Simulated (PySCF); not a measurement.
# PF6−: electronic structure in real space, part 3 of 4

For PF6−, the scripts below localise its valence orbitals, see where an electron leaves and enters, analyse its density (charges, bond critical points, surface potential) and measure its response to a uniform field.

PySCF 2.14.0; Gaussian basis, gas phase. Earlier steps stand in the parts before.

### Step 5. Density, bond paths and surface potential (LDA (SVWN)/def2-svpd)

input.py

```python
import numpy as np
from pyscf import gto, scf, dft
from pyscf.scf import atom_ks, atom_hf
from scipy.linalg import block_diag

def solve(mol, dm0=None, hcore=None):
    mf = (dft.UKS if mol.spin else dft.RKS)(mol, xc='svwn')
    mf.grids.level = 3
    mf = mf.density_fit(auxbasis='def2-universal-jkfit')
    mf.conv_tol, mf.max_cycle = 1e-8, 80
    if hcore is not None:
        mf.get_hcore = lambda *args: hcore
    mf.kernel(dm0)
    if not mf.converged:
        mf = mf.newton().run(mf.mo_coeff, mf.mo_occ, max_cycle=30)
    assert mf.converged, 'SCF not converged'
    return mf

mol = gto.M(atom='''
F      1.11143     0.07480     1.18851
P      0.00002    -0.00003     0.00003
F     -0.93764    -0.94764     0.93595
F     -1.11130    -0.07485    -1.18845
F      0.93736     0.94777    -0.93612
F      0.73467    -1.32268    -0.60342
F     -0.73455     1.32263     0.60349
''', basis='def2-svpd', charge=-1, spin=0, verbose=4)
mf = solve(mol)
mf.analyze()
# spherically averaged free atoms, for the promolecule
atm = atom_ks.get_atm_nrks(mol, xc='svwn')
pro = block_diag(*[(atm[a[0]][2] * atm[a[0]][3]) @ atm[a[0]][2].T for a in mol._atom])
np.savez('result.npz', e=mf.e_tot, c=mf.mo_coeff, occ=mf.mo_occ, eps=mf.mo_energy, pro=pro, dip=mf.dip_moment(verbose=0), s2=mf.spin_square()[0])
```

The run is started by

```bash
$ OMP_NUM_THREADS=1 python input.py
```

What it wrote:

```text
[ENV] PYSCF_TMPDIR <dir>
[ENV] PYSCF_MAX_MEMORY 1650
[INPUT] verbose = 4
[INPUT] num. atoms = 7
[INPUT] num. electrons = 70
[INPUT] charge = -1
[INPUT] spin (= nelec alpha-beta = 2S) = 0
[INPUT] symmetry False subgroup None
[INPUT] Mole.unit = angstrom
[INPUT] Symbol           X                Y                Z      unit          X                Y                Z       unit  Magmom
[INPUT]  1 F      1.111430000000   0.074800000000   1.188510000000 AA    2.100298306625   0.141351514117   2.245958396307 Bohr   0.0
[INPUT]  2 P      0.000020000000  -0.000030000000   0.000030000000 AA    0.000037794522  -0.000056691784   0.000056691784 Bohr   0.0
[INPUT]  3 F     -0.937640000000  -0.947640000000   0.935950000000 AA   -1.771882803437  -1.790780064683   1.768689166287 Bohr   0.0
[INPUT]  4 F     -1.111300000000  -0.074850000000  -1.188450000000 AA   -2.100052642229  -0.141446000424  -2.245845012739 Bohr   0.0
[INPUT]  5 F      0.937360000000   0.947770000000  -0.936120000000 AA    1.771353680122   1.791025729079  -1.769010419728 Bohr   0.0
[INPUT]  6 F      0.734670000000  -1.322680000000  -0.603420000000 AA    1.388325091934  -2.499502950440  -1.140298538085 Bohr   0.0
[INPUT]  7 F     -0.734550000000   1.322630000000   0.603490000000 AA   -1.388098324799   2.499408464133   1.140430818914 Bohr   0.0

nuclear repulsion = 525.908203142238
number of shells = 64
number of NR pGTOs = 240
number of NR cGTOs = 162
basis = def2-svpd
ecp = {}

******** <class 'pyscf.df.df_jk.DFRKS'> ********
method = DFRKS
initial guess = minao
damping factor = 0
level_shift factor = 0
DIIS = <class 'pyscf.scf.diis.CDIIS'>
diis_start_cycle = 1
diis_space = 8
diis_damp = 0
SCF conv_tol = 1e-08
SCF conv_tol_grad = None
SCF max_cycles = 80
direct_scf = False
XC library pyscf.dft.libxc version 7.0.0
    S. Lehtola, C. Steigemann, M. J.T. Oliveira, and M. A.L. Marques.,  SoftwareX 7, 1–5 (2018)
XC functionals = svwn
    P. A. M. Dirac.,  Math. Proc. Cambridge Philos. Soc. 26, 376 (1930)
    F. Bloch.,  Z. Phys. 57, 545 (1929)
    S. H. Vosko, L. Wilk, and M. Nusair.,  Can. J. Phys. 58, 1200 (1980)
radial grids:
    Treutler-Ahlrichs [JCP 102, 346 (1995); DOI:10.1063/1.469408] (M4) radial grids

becke partition: Becke, JCP 88, 2547 (1988); DOI:10.1063/1.454033
pruning grids: <function nwchem_prune at 0xffc9d168f600>
grids dens level: 3
symmetrized grids: False
atomic radii adjust function: <function treutler_atomic_radii_adjust at 0xffc9d16c4540>
small_rho_cutoff = 0
Set gradient conv threshold to 0.0001
Initial guess from minao.
tot grids = 104752
init E= -935.962523841186
  HOMO = -0.427176461958552  LUMO = -0.0319325496161675  gap/eV = 10.75513
cycle= 1 E= -935.001307078052  delta_E= 0.961  |g|= 1.05  |ddm|= 3.69
  HOMO = -0.0397605388768358  LUMO = 0.167346113828204  gap/eV = 5.63566
cycle= 2 E= -934.60906299788  delta_E= 0.392  |g|= 1.93  |ddm|= 2.73
  HOMO = -0.133438080787071  LUMO = 0.15665635400775  gap/eV = 7.89387
cycle= 3 E= -935.183998716798  delta_E= -0.575  |g|= 0.0288  |ddm|= 1.65
  HOMO = -0.140253567379863  LUMO = 0.152396172134088  gap/eV = 7.96341
cycle= 4 E= -935.184062073096  delta_E= -6.34e-05  |g|= 0.0179  |ddm|= 0.0486
  HOMO = -0.138475317664315  LUMO = 0.153289105921053  gap/eV = 7.93931
cycle= 5 E= -935.184125648551  delta_E= -6.36e-05  |g|= 0.00305  |ddm|= 0.0223
  HOMO = -0.138859567890333  LUMO = 0.153061165345715  gap/eV = 7.94357
cycle= 6 E= -935.184127059156  delta_E= -1.41e-06  |g|= 0.000285  |ddm|= 0.00251
  HOMO = -0.138882331278907  LUMO = 0.153046322670359  gap/eV = 7.94378
cycle= 7 E= -935.184127071105  delta_E= -1.19e-08  |g|= 8.72e-05  |ddm|= 0.000317
  HOMO = -0.13888843143676  LUMO = 0.153043871103988  gap/eV = 7.94388
cycle= 8 E= -935.18412707216  delta_E= -1.06e-09  |g|= 3.26e-05  |ddm|= 7.65e-05
  HOMO = -0.138891978306693  LUMO = 0.153040980838475  gap/eV = 7.94390
Extra cycle  E= -935.184127071709  delta_E= 4.52e-10  |g|= 6.3e-05  |ddm|= 6.93e-05
converged SCF energy = -935.184127071709
**** SCF Summaries ****
Total Energy =                        -935.184127071708531
Nuclear Repulsion Energy =             525.908203142237539
One-electron Energy =                -2368.998698791210245
Two-electron Energy =                  907.906368577264175
Two-electron Coulomb Energy =          989.181706270789959
DFT Exchange-Correlation Energy =      -81.275337693525756
HOMO-LUMO gap [eV] =                     7.943900443260059
**** MO energy ****
MO #1   energy= -76.0492116231528  occ= 2
MO #2   energy= -23.9136275438076  occ= 2
MO #3   energy= -23.913440291064   occ= 2
MO #4   energy= -23.9134386027434  occ= 2
MO #5   energy= -23.9133749964015  occ= 2
MO #6   energy= -23.9133705636704  occ= 2
MO #7   energy= -23.9133676340605  occ= 2
MO #8   energy= -6.29811604057226  occ= 2
MO #9   energy= -4.55417691107356  occ= 2
MO #10  energy= -4.55417600033956  occ= 2
MO #11  energy= -4.55417575301526  occ= 2
MO #12  energy= -0.971808953433369 occ= 2
MO #13  energy= -0.887623606619512 occ= 2
MO #14  energy= -0.887605259079271 occ= 2
MO #15  energy= -0.887593904148351 occ= 2
MO #16  energy= -0.850545154334909 occ= 2
MO #17  energy= -0.850542749303151 occ= 2
MO #18  energy= -0.427500658797682 occ= 2
MO #19  energy= -0.327128843843149 occ= 2
MO #20  energy= -0.327120979845634 occ= 2
MO #21  energy= -0.32711543782383  occ= 2
MO #22  energy= -0.250843459456101 occ= 2
MO #23  energy= -0.250835902209783 occ= 2
MO #24  energy= -0.250828377675548 occ= 2
MO #25  energy= -0.232552139395711 occ= 2
MO #26  energy= -0.232549813348077 occ= 2
MO #27  energy= -0.180454301424089 occ= 2
MO #28  energy= -0.180442778662477 occ= 2
MO #29  energy= -0.180434528180964 occ= 2
MO #30  energy= -0.173892109875169 occ= 2
MO #31  energy= -0.173882159989559 occ= 2
MO #32  energy= -0.17386887923891  occ= 2
MO #33  energy= -0.138898795057727 occ= 2
MO #34  energy= -0.138896818703371 occ= 2
MO #35  energy= -0.138891978306693 occ= 2
MO #36  energy= 0.153040980838475  occ= 0
MO #37  energy= 0.210916933496621  occ= 0
MO #38  energy= 0.21091790893239   occ= 0
MO #39  energy= 0.210919097436743  occ= 0
MO #40  energy= 0.230483135646166  occ= 0
MO #41  energy= 0.238797756241571  occ= 0
MO #42  energy= 0.238798057112212  occ= 0
MO #43  energy= 0.273651708752274  occ= 0
MO #44  energy= 0.273654827151345  occ= 0
MO #45  energy= 0.273657565136545  occ= 0
MO #46  energy= 0.341908327377942  occ= 0
MO #47  energy= 0.341915994659347  occ= 0
MO #48  energy= 0.341930431453093  occ= 0
MO #49  energy= 0.374665850082122  occ= 0
MO #50  energy= 0.37466713050346   occ= 0
MO #51  energy= 0.374668066913953  occ= 0
MO #52  energy= 0.377852238632853  occ= 0
MO #53  energy= 0.390557491414347  occ= 0
MO #54  energy= 0.390589183795489  occ= 0
MO #55  energy= 0.390641913522429  occ= 0
MO #56  energy= 0.441169227193604  occ= 0
MO #57  energy= 0.441169954074796  occ= 0
MO #58  energy= 0.441170074264535  occ= 0
MO #59  energy= 0.518959714072771  occ= 0
MO #60  energy= 0.518960282383944  occ= 0
MO #61  energy= 0.524734807335861  occ= 0
MO #62  energy= 0.527083065298348  occ= 0
MO #63  energy= 0.527099798717899  occ= 0
MO #64  energy= 0.527127519088899  occ= 0
MO #65  energy= 0.537657780895678  occ= 0
...
pop of  4 F 4s            0.00172
pop of  4 F 2px           1.86586
pop of  4 F 2py           1.86390
pop of  4 F 2pz           1.86608
pop of  4 F 3px           0.00298
pop of  4 F 3py           0.00295
pop of  4 F 3pz           0.00298
pop of  4 F 4px           0.00088
pop of  4 F 4py           0.00088
pop of  4 F 4pz           0.00087
pop of  4 F 3dxy          0.00199
pop of  4 F 3dyz          0.00197
pop of  4 F 3dz^2         0.00136
pop of  4 F 3dxz          0.00201
pop of  4 F 3dx2-y2       0.00138
pop of  4 F 4dxy          0.00143
pop of  4 F 4dyz          0.00142
pop of  4 F 4dz^2         0.00111
pop of  4 F 4dxz          0.00147
pop of  4 F 4dx2-y2       0.00113
pop of  5 F 1s            1.99990
pop of  5 F 2s            1.86160
pop of  5 F 3s            0.00732
pop of  5 F 4s            0.00172
pop of  5 F 2px           1.89926
pop of  5 F 2py           1.77996
pop of  5 F 2pz           1.91659
pop of  5 F 3px           0.00340
pop of  5 F 3py           0.00191
pop of  5 F 3pz           0.00361
pop of  5 F 4px           0.00083
pop of  5 F 4py           0.00099
pop of  5 F 4pz           0.00081
pop of  5 F 3dxy          0.00244
pop of  5 F 3dyz          0.00209
pop of  5 F 3dz^2         0.00116
pop of  5 F 3dxz          0.00104
pop of  5 F 3dx2-y2       0.00198
pop of  5 F 4dxy          0.00164
pop of  5 F 4dyz          0.00148
pop of  5 F 4dz^2         0.00102
pop of  5 F 4dxz          0.00102
pop of  5 F 4dx2-y2       0.00141
pop of  6 F 1s            1.99990
pop of  6 F 2s            1.86159
pop of  6 F 3s            0.00732
pop of  6 F 4s            0.00172
pop of  6 F 2px           1.89927
pop of  6 F 2py           1.77997
pop of  6 F 2pz           1.91659
pop of  6 F 3px           0.00340
pop of  6 F 3py           0.00191
pop of  6 F 3pz           0.00361
pop of  6 F 4px           0.00083
pop of  6 F 4py           0.00099
pop of  6 F 4pz           0.00081
pop of  6 F 3dxy          0.00244
pop of  6 F 3dyz          0.00209
pop of  6 F 3dz^2         0.00116
pop of  6 F 3dxz          0.00104
pop of  6 F 3dx2-y2       0.00198
pop of  6 F 4dxy          0.00164
pop of  6 F 4dyz          0.00148
pop of  6 F 4dz^2         0.00102
pop of  6 F 4dxz          0.00102
pop of  6 F 4dx2-y2       0.00141
 ** Mulliken atomic charges  **
charge of    0F =     -0.49317
charge of    1P =      1.95908
charge of    2F =     -0.49316
charge of    3F =     -0.49318
charge of    4F =     -0.49320
charge of    5F =     -0.49317
charge of    6F =     -0.49318

WARN: System has nonzero charge -1; the dipole moment is origin-dependent.
Location of origin: [0. 0. 0.]

Dipole moment(X, Y, Z, Debye): -0.00006, -0.00045,  0.00040
Spherically averaged atomic KS for {'F', 'P'}

******** <class 'pyscf.scf.atom_ks.AtomSphAverageRKS'> ********
method = AtomSphAverageRKS
initial guess = vsap
damping factor = 0
level_shift factor = 0
diis_start_cycle = 1
diis_space = 12
SCF conv_tol = 1e-09
SCF conv_tol_grad = None
SCF max_cycles = 50
direct_scf = True
direct_scf_tol = 1e-13
XC library pyscf.dft.libxc version 7.0.0
    S. Lehtola, C. Steigemann, M. J.T. Oliveira, and M. A.L. Marques.,  SoftwareX 7, 1–5 (2018)
XC functionals = svwn
    P. A. M. Dirac.,  Math. Proc. Cambridge Philos. Soc. 26, 376 (1930)
    F. Bloch.,  Z. Phys. 57, 545 (1929)
    S. H. Vosko, L. Wilk, and M. Nusair.,  Can. J. Phys. 58, 1200 (1980)
radial grids:
    Treutler-Ahlrichs [JCP 102, 346 (1995); DOI:10.1063/1.469408] (M4) radial grids

becke partition: Becke, JCP 88, 2547 (1988); DOI:10.1063/1.454033
pruning grids: <function nwchem_prune at 0xffc9d168f600>
grids dens level: 3
symmetrized grids: False
atomic radii adjust function: <function treutler_atomic_radii_adjust at 0xffc9d16c4540>
User specified grid scheme (100, 434)
small_rho_cutoff = 0
Set gradient conv threshold to 3.16228e-05
tot grids = 25232
init E= 426.935414808078
cycle= 1 E= 426.937697100617  delta_E= 0.00228  |g|=    0  |ddm|= 0.179
cycle= 2 E= 426.94272817153  delta_E= 0.00503  |g|=    0  |ddm|= 0.229
cycle= 3 E= 426.93142249452  delta_E= -0.0113  |g|=    0  |ddm|= 0.114
cycle= 4 E= 426.931530031566  delta_E= 0.000108  |g|=    0  |ddm|= 0.0359
cycle= 5 E= 426.931263322853  delta_E= -0.000267  |g|=    0  |ddm|= 0.0179
cycle= 6 E= 426.931265668384  delta_E= 2.35e-06  |g|=    0  |ddm|= 0.00523
cycle= 7 E= 426.931259947463  delta_E= -5.72e-06  |g|=    0  |ddm|= 0.00262
cycle= 8 E= 426.931259998521  delta_E= 5.11e-08  |g|=    0  |ddm|= 0.000773
cycle= 9 E= 426.931259873693  delta_E= -1.25e-07  |g|=    0  |ddm|= 0.000387
cycle= 10 E= 426.931259874805  delta_E= 1.11e-09  |g|=    0  |ddm|= 0.000114
cycle= 11 E= 426.93125987207  delta_E= -2.73e-09  |g|=    0  |ddm|= 6.97e-05
cycle= 12 E= 426.931259872053  delta_E= -1.71e-11  |g|=    0  |ddm|= 3.58e-06
Extra cycle  E= 426.931259872055  delta_E= 1.59e-12  |g|=    0  |ddm|= 4.09e-06
Atomic HF for atom  F  converged. SCF energy = 426.931259872055

******** <class 'pyscf.scf.atom_ks.AtomSphAverageRKS'> ********
method = AtomSphAverageRKS
initial guess = vsap
damping factor = 0
level_shift factor = 0
diis_start_cycle = 1
diis_space = 12
SCF conv_tol = 1e-09
SCF conv_tol_grad = None
SCF max_cycles = 50
direct_scf = True
direct_scf_tol = 1e-13
XC library pyscf.dft.libxc version 7.0.0
    S. Lehtola, C. Steigemann, M. J.T. Oliveira, and M. A.L. Marques.,  SoftwareX 7, 1–5 (2018)
XC functionals = svwn
    P. A. M. Dirac.,  Math. Proc. Cambridge Philos. Soc. 26, 376 (1930)
    F. Bloch.,  Z. Phys. 57, 545 (1929)
    S. H. Vosko, L. Wilk, and M. Nusair.,  Can. J. Phys. 58, 1200 (1980)
radial grids:
    Treutler-Ahlrichs [JCP 102, 346 (1995); DOI:10.1063/1.469408] (M4) radial grids

becke partition: Becke, JCP 88, 2547 (1988); DOI:10.1063/1.454033
pruning grids: <function nwchem_prune at 0xffc9d168f600>
grids dens level: 3
symmetrized grids: False
atomic radii adjust function: <function treutler_atomic_radii_adjust at 0xffc9d16c4540>
User specified grid scheme (100, 434)
small_rho_cutoff = 0
Set gradient conv threshold to 3.16228e-05
tot grids = 24272
init E= 186.097478486716
cycle= 1 E= 186.096636663191  delta_E= -0.000842  |g|=    0  |ddm|= 0.171
cycle= 2 E= 186.096378211864  delta_E= -0.000258  |g|=    0  |ddm|= 0.132
cycle= 3 E= 186.096255971014  delta_E= -0.000122  |g|=    0  |ddm|= 0.0651
cycle= 4 E= 186.096245100108  delta_E= -1.09e-05  |g|=    0  |ddm|= 0.0268
cycle= 5 E= 186.096239935448  delta_E= -5.16e-06  |g|=    0  |ddm|= 0.0134
cycle= 6 E= 186.096239482431  delta_E= -4.53e-07  |g|=    0  |ddm|= 0.00546
cycle= 7 E= 186.096239267249  delta_E= -2.15e-07  |g|=    0  |ddm|= 0.00273
cycle= 8 E= 186.096239248379  delta_E= -1.89e-08  |g|=    0  |ddm|= 0.00111
cycle= 9 E= 186.096239239416  delta_E= -8.96e-09  |g|=    0  |ddm|= 0.000557
cycle= 10 E= 186.09623923863  delta_E= -7.86e-10  |g|=    0  |ddm|= 0.000227
Extra cycle  E= 186.096239238354  delta_E= -2.76e-10  |g|=    0  |ddm|= 0.000135
Atomic HF for atom  P  converged. SCF energy = 186.096239238354
```

Wall time 13 s (1 thread of Arm Neoverse V2, shared host); peak memory 0.4 GiB.

### Step 6. Analysis of result.npz

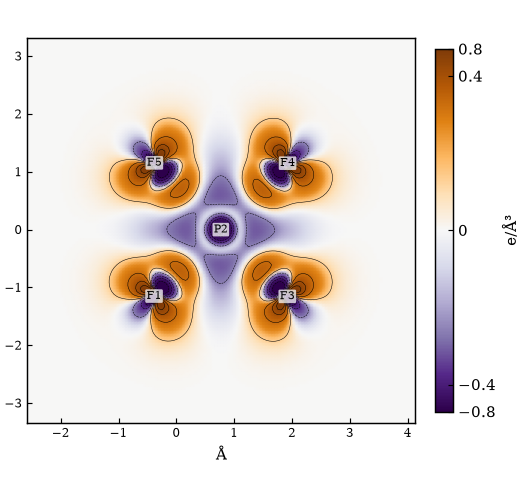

Deformation density (molecule less spherical, spin-averaged free atoms) in the plane of F1, P2, F3, F4 and F5; colour scale in e/Å³, logarithmic beyond ±0.1; orange: gain, purple: loss.

**How much density has each bond gained at its critical point, relative to the free atoms?**

P2–F3, P2–F4, F1–P2 and P2–F5: −0.03 e/Å³ at the bond critical point (bond length 1.63 Å). In all, 2.0 electrons are displaced relative to the promolecule of neutral atoms (the count includes the ion's charge). A small or negative value marks a very polar bond or one between electron-rich atoms, whose free-atom densities already overlap strongly.

**Where do the Hirshfeld charges lie?**

The highest Hirshfeld charge is on P2 (+0.43 e), the lowest on F1, F3, F4, F5, F6 and F7 (−0.24 e).

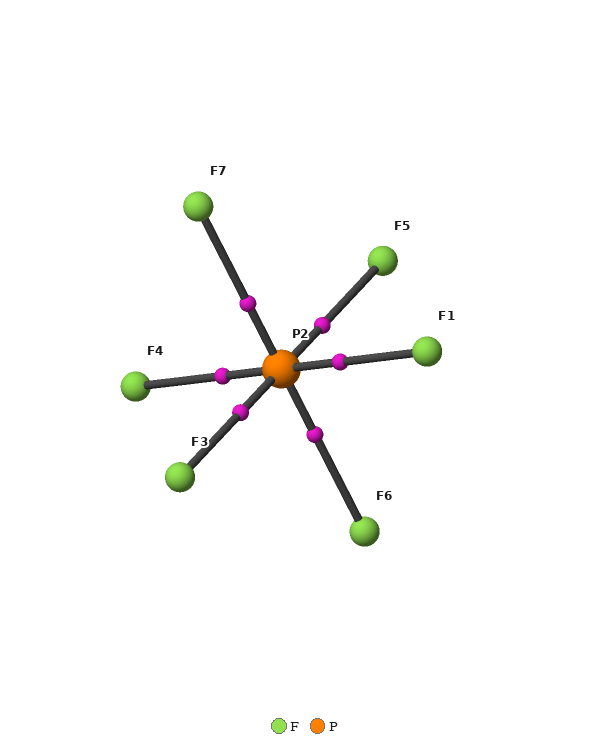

Molecular graph of the electron density (QTAIM): bond paths, bond critical points (magenta), ring points (cyan, if any); weak paths are dashed.

**How many critical points of each kind are there, and does the count close?**

7 nuclei, 6 bond, 0 ring and 0 cage critical points: 7 − 6 + 0 − 0 = 1, as the Poincaré–Hopf relation requires.

**What does the calculation give at each kind of bond critical point?**

```csv
bond,length (Å),ρ (a.u.),∇²ρ (a.u.),ε,H (a.u.)
P2–F3 (×6),1.629,0.148,+0.70,0.00,−0.081
```

**What kind of interaction is P2–F3?**

Polar or intermediate (positive Laplacian, negative energy density H): ρ = 0.148, ∇²ρ = +0.70, H = −0.081 a.u.

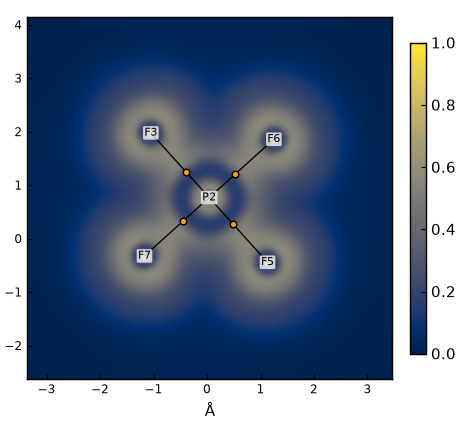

Localised orbital locator (LOL) in the plane of P2, F3, F5, F6 and F7, with bond paths and bond critical points (dots).

**What values does LOL take at the bond critical points in this plane?**

P2–F3, P2–F7, P2–F5 and P2–F6: about 0.32. Values above 0.5 mark slow, localised electrons, as in shared pairs; low values at a critical point mark a polar or closed-shell contact whose critical point lies between the shells.

**Where along P2–F3 does the critical point lie?**

0.66 Å from P2 and 0.97 Å from F3.

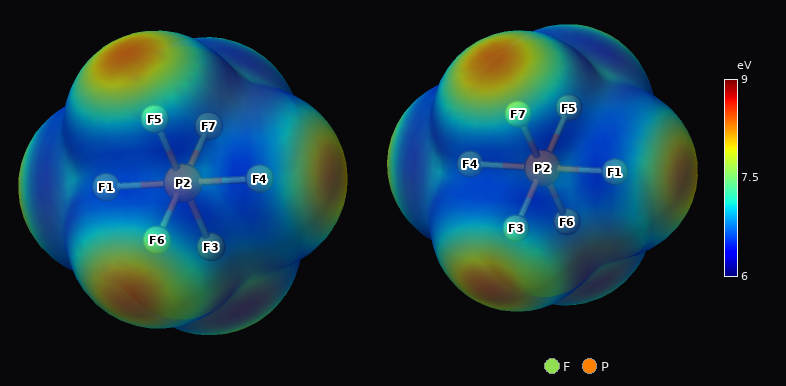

Average local ionisation energy on the surface of electron density 0.001 a.u. (back view left, front view right).

**Where are the most loosely bound electrons on this surface?**

The lowest local ionisation energy is 6.5 eV, 1.8 Å from F4, and at symmetry-equivalent points. For comparison, the highest occupied orbital lies at −3.8 eV.

[end of part 3 of 4]
